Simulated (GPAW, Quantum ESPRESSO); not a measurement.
Consider Ni3Sn (Fm-3m).

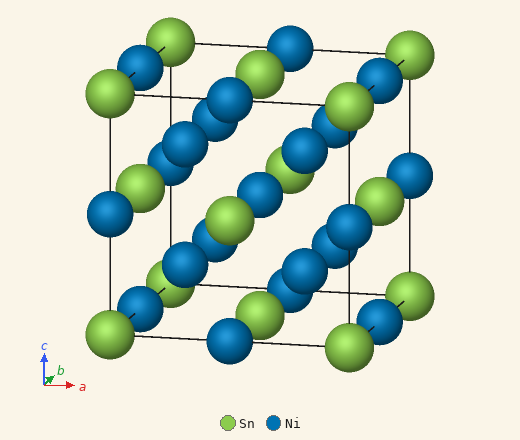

The structure (tin green, nickel blue). Some periodic images of atoms are drawn too.

```xyz
4
Lattice="0.0000 2.9900 2.9900 2.9900 0.0000 2.9900 2.9900 2.9900 0.0000" Properties=species:S:1:pos:R:3 pbc="T T T"
Sn    0.0000    0.0000    0.0000
Ni    4.4850    4.4850    4.4850
Ni    1.4950    1.4950    1.4950
Ni    2.9900    2.9900    2.9900
```

Absorber: atom 2, with 3 Sn at 2.59 Å, 3 Ni at 2.59 Å, 1 Sn at 2.59 Å, 1 Ni at 2.59 Å and 6 Ni at 2.99 Å (cube and octahedron, as in bcc, site symmetry -43m). Method: Quantum ESPRESSO XSpectra, LDA, excited-electron core hole (neutral cell), 16-atom cell with 6.0 Å between holes, 4×4×4 k points, dipole transitions, Lorentzian half width 0.72 eV.

**Question.** Where do the maxima of the Ni K edge fall?

Main maxima up to 30 eV above the zero (height): 7.3 eV (0.99), 9.2 eV (1.15), 15.0 eV (1.95) and 24.1 eV (1.45). A K edge sees empty p states, which here mix into the lowest empty bands, so that weight starts at the zero. The total-energy difference is 8343.80 eV. One term is added: -28.76 eV, since the hole is spin-paired here and a spin-polarised one costs that much less in the free atom (computed apart). The photon energy is then 8315.04 eV. The tabulated edge of the element is 8333 eV. The functional leaves an error in such absolute values: in the free atom LDA prices this hole 17.6 eV below PBE (computed apart), and PBE is itself good to a few eV.

The Ni K spectrum (energy from the energy zero of the input (xe0, at the border of filled and empty states); intensity scaled to a mean of 1 over the first 20 eV; the points at xe0, where the cut of filled states can leave a spike, are interpolated):

```csv
E (eV),intensity
-2.0,0.07
-0.5,0.15
1.0,0.32
2.5,0.37
4.0,0.60
5.5,0.81
7.0,0.97
8.5,0.99
10.0,1.05
11.5,1.27
13.0,1.36
14.5,1.85
16.0,1.50
17.5,1.18
19.0,0.95
20.5,0.99
22.0,1.01
23.5,1.33
25.0,1.20
26.5,1.03
28.0,1.08
29.5,1.52
31.0,1.70
```

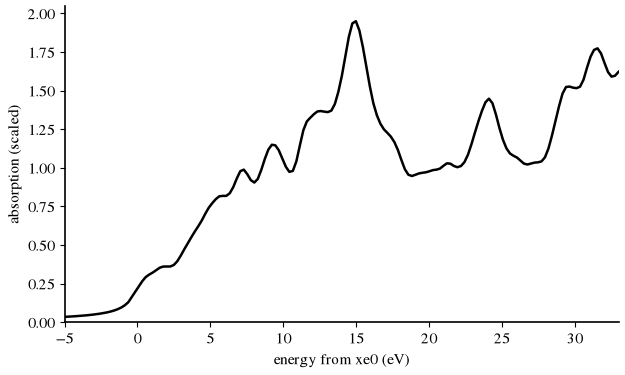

The Ni K edge.

XSpectra leaves a spike where filled states are cut (about half a line width round xe0); it is interpolated away in tables and plots. Quadrupole 1s→3d transitions, which feed the pre-edge, are not in the dipole spectrum. The crystal has 2 inequivalent Ni sites and not all are shown here, while a measurement adds them all. The starting moments shrank to 0.00 μB or less, so this is hardly a magnetic state. The holes are only 6.0 Å apart, so the shape is probably not converged with cell size; no larger cell was run here. Lifetime broadening is put in by hand, and intensities beyond about 20 eV depend on it and on the partial waves. The structure is a published determination, not relaxed.

Run times and hardware (Ni3Sn, cutoff 47 Ry), all on 4 MPI ranks of Arm Neoverse V2, shared host:

| program | run | level | atoms | k-mesh | core hole | wall time |
| --- | --- | --- | --- | --- | --- | --- |
| Quantum ESPRESSO's pw.x | SCF | LDA, spin-polarised | 4 | 8×8×8 | – | 23 s |
| Quantum ESPRESSO's pw.x | SCF | LDA, spin-polarised | 16 | 4×4×4 | XCH | 3.2 min |
| Quantum ESPRESSO's xspectra.x | absorption spectrum | LDA | 16 | 4×4×4 | XCH | 1.9 min |

Each time is that of one step. Some steps read the files of earlier runs, which need not all be listed here.

[Banner, clock and machine lines of the logs are left out without a mark of their own.]

[Logs are printed without paths, hosts, clocks, repeated set-up lines and the standing remarks that a program may print on its own settings, such as how far it seeks lower states.]

[Hosts, paths, dates, database ids (printed as entryN), source tags and the programs' standing remarks are cut or masked in the printed files.]

[Lists of maxima count a maximum above −3 eV only where it reaches 4 % of the highest in the window and stands out from its surroundings by 2 % of it (1.5 % where it reaches 55 %); shoulders and weaker maxima are passed over, and of the rest the first, up to two pre-edge ones and the few strongest are named.]

[This study's Quantum ESPRESSO runs used version 7.5.]
